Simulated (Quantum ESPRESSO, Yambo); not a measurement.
# CdS (Greenockite): Bethe-Salpeter spectra with Yambo, part 3 of 3

Wanted: excitons and ε₂ of CdS (Greenockite).

Quantum ESPRESSO 7.5 and Yambo 5.3.0; PBE and many-body steps on it, plane waves. Known limits of the many-body steps: not at the basis limit; no spin-orbit coupling in some runs; coarse k mesh; bindings not settled in the k mesh.

So far. Step 8 (Empty states on the mesh, 6×6×4 mesh, 98 bands): On this mesh the gap is 1.203 eV. Step 10 (k mesh (6×6×4)): The lowest state lies at 1.857 eV, 0.247 eV under the direct gap.

## Step 11: Spectrum in a wider window

Level of this step: Bethe-Salpeter equation on PBE with a scissors shift with spin-orbit coupling, plane waves, norm-conserving pseudopotentials (Yambo).

bse6.in

```
optics
bss
bse
em1s
dipoles
rim_cut
RandQpts= 1000000
RandGvec= 1 RL
Chimod= "HARTREE"
BSKmod= "SEX"
BSEmod= "resonant"
BSSmod= "h"
BSENGexx= 20 Ry
BSENGBlk= 4 Ry
% BSEQptR
 1 | 1 |
%
% BSEBands
 41 | 60 |
%
% BEnRange
 0 | 7 | eV
%
% BDmRange
 0.1 | 0.1 | eV
%
BEnSteps= 141
% BLongDir
 1 | 0 | 0 |
%
% BndsRnXs
 17 | 98 |
%
NGsBlkXs= 4 Ry
% LongDrXs
 1 | 1 | 1 |
%
% KfnQP_E
 0.9 | 1.0 | 1.0 |
%
BSHayTrs= -0.02
FFTGvecs= 42 Ry
```

Launch:

```
OMP_NUM_THREADS=2 mpirun -n 4 yambo -F bse6.in -J bse6,bse5_W -C bse6 > bse6.log
```

What it wrote:

```text
 Yambo, version 5.3.0

 [02] CORE Variables Setup
 =========================

  [... cell, symmetries and grids as in the set-up ...]

  [02.05] Energies & Occupations
  ==============================

  [X] === General ===
  [X] Electronic Temperature                        :  0.000000  0.000000 [eV K]
  [X] Bosonic    Temperature                        :  0.000000  0.000000 [eV K]
  [X] Finite Temperature mode                       : no
  [X] El. density                                   :  0.52251E+24 [cm-3]
  [X] Fermi Level                                   :  6.958424 [eV]

  [X] === Gaps and Widths ===
  [X] Conduction Band Min                           :  1.203217 [eV]
  [X] Valence Band Max                              :  0.000000 [eV]
  [X] Filled Bands                                  :   52
  [X] Empty Bands                                   :   53   98
  [X] Direct Gap                                    :  1.203217 [eV]
  [X] Direct Gap localized at k                     :  1
  [X] Indirect Gap                                  :  1.203217 [eV]
  [X] Indirect Gap between kpts                     :  1  1
  [X] Last valence band width                       :  1.628962 [eV]
  [X] 1st conduction band width                     :  3.552057 [eV]

 [03] Transferred momenta grid and indexing
 ==========================================

 IBZ Q-points                                      :  24
 BZ  Q-points                                      :  144

 K/Q-points units:
 rlu = crystal or reduced units; cc = cartesian coordinates; iku = interal k-units

 Q [ 1]         [rlu]:  0.000000  0.000000  0.000000
 Q [ 2]         [rlu]:  0.000000  0.000000  0.250000
 Q [ 3]         [rlu]:  0.000000  0.000000 -0.500000
[...]
[coarse-grid] Minimum Bare Gap        [ev]:  1.203217
  [coarse-grid] Minimum Gap Correction  [ev]:  0.900000

  Eqp @ K [ 1]
  -101.2912 -101.2912 -101.2912 -101.2912  -66.4033  -66.4033  -66.4031  -66.4031
  -60.58669 -60.58669 -60.58668 -60.58668 -60.58651 -60.58651 -60.58609 -60.58609
  -12.36726 -12.36726 -11.93283 -11.93283  -7.96916  -7.96915  -7.96218  -7.96218
[...]
19.83817  19.83852
  Eqp @ K [ 2]
[...]
19.52265  19.52446
  Eqp @ K [ 3]
[...]
21.54872  21.54942
[...]
Eqp @ K [ 8]
[...]
18.74913  18.78854
  Eqp @ K [ 9]
[...]
12.29433  12.29433  12.31514  12.31514  14.29917  14.29917  14.34306  14.34306
     [... 181 further rows ...]
   17.24060  17.26597  17.57854  17.61817  18.92925  18.96011  19.70845  19.74398
   20.05916  20.09763

 [06] Dipoles
 ============

  [06.01] Setup: observables and procedures
  =========================================

  [WARNING] [r,Vnl^pseudo] included in position and velocity dipoles.

  [WARNING] In case H contains other non local terms, these are neglected

 [07] Static Dielectric Matrix
 =============================

    [08.01.05.02] Main kernel loop
    ==============================

    [08.01.05.03] Wave-Function Phases
    ==================================

    [BSE] WF phases found       :  69.75694 [o/o]

   [08.01.06] BSE solver(s) @q1
   ============================

   [08.01.07] Haydock Solver in the optics basis @q1 using the hermitian scheme
   ============================================================================

   Accuracy (requested)      : -0.020000 [o/o]

   [WARNING] [EPS_extend] Possible inaccuracy in the EPS prolungation

   [WARNING] [EPS_extend] Possible inaccuracy in the EPS prolungation

   [WARNING] [EPS_extend] Possible inaccuracy in the EPS prolungation

[...]
[WARNING] [EPS_extend] Possible inaccuracy in the EPS prolungation

   [WARNING] [EPS_extend] Possible inaccuracy in the EPS prolungation
   Iterations                :  135

 [11] Game Over & Game summary
```

Numbers from this step:

| Property | Result |
| --- | --- |
| transitions in the window | 13824 |
| direct gap of the transition levels | 2.103 eV |

## Step 12: The runs together

```
                       run   mesh  transitions  broadening (eV)  direct gap (eV)  lowest state (eV)  binding (eV)  mesh cell's term (eV)  tallest peak (eV)  height
                  excitons  3×3×2          864              0.1            2.103              1.828         0.275                  0.282               1.90    43.7
            k mesh (6×6×4)  6×6×4         3456              0.1            2.103              1.857         0.247                  0.275               3.75    6.50
spectrum in a wider window  6×6×4        13824              0.1            2.103                  -             -                      -               4.55    12.2
```

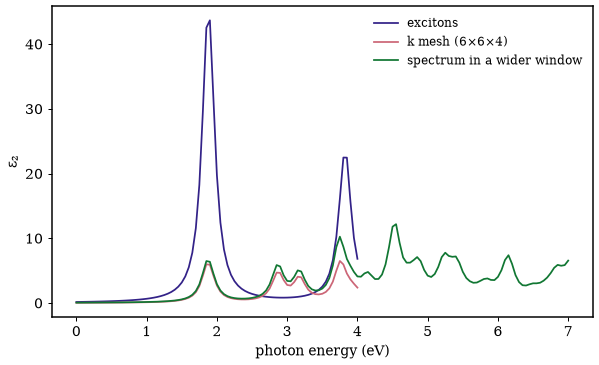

The spectra of the runs.

## Step 13: Results

```
excitons                   : lowest state 1.828 eV (not settled in the k mesh)
k mesh (6×6×4)             : lowest state 1.857 eV (not settled in the k mesh)
spectrum in a wider window : tallest peak 4.5 eV
```

What this shows: On the 3×3×2 mesh the lowest exciton lies at 1.828 eV, 0.275 eV below the direct gap; one cell of the mesh carries a screened Coulomb term of 0.28 eV by a cubic estimate, rough for this lattice, so this binding is not shown settled. That state is dark or weak; the first strong one lies at 1.835 eV. Bindings below are those of the lowest state. k mesh (6×6×4), against «excitons (3×3×2)»: the lowest state moves by +0.029 eV (keys changed: BSEBands, the mesh and the band window). Spectrum in a wider window, against «k mesh (6×6×4)»: the tallest peak goes from 3.75 eV to 4.55 eV (keys changed: BSEBands, BSSmod, BSHayTrs, BEnRange, BEnSteps and the band window). Lines within a few meV of each other can be one level split by numerical noise, or distinct levels. Screening is static and electronic alone, and only transitions inside the band window count. The 3×3×2 mesh is coarse for this cell, which bears on the long-range parts of exchange and screening.

[Paths, hosts, dates, memory and timing lines, banners, echoed tables and standing remarks are left out of the program output.]

[Logs are printed without paths, hosts, clocks, repeated set-up lines and the standing remarks that a program may print on its own settings, such as how far it seeks lower states.]

[Runs of the session that timed out or met a known fault of the program may be left out.]

[Hosts, paths, dates, database ids (printed as entryN), source tags and the programs' standing remarks are cut or masked in the printed files.]
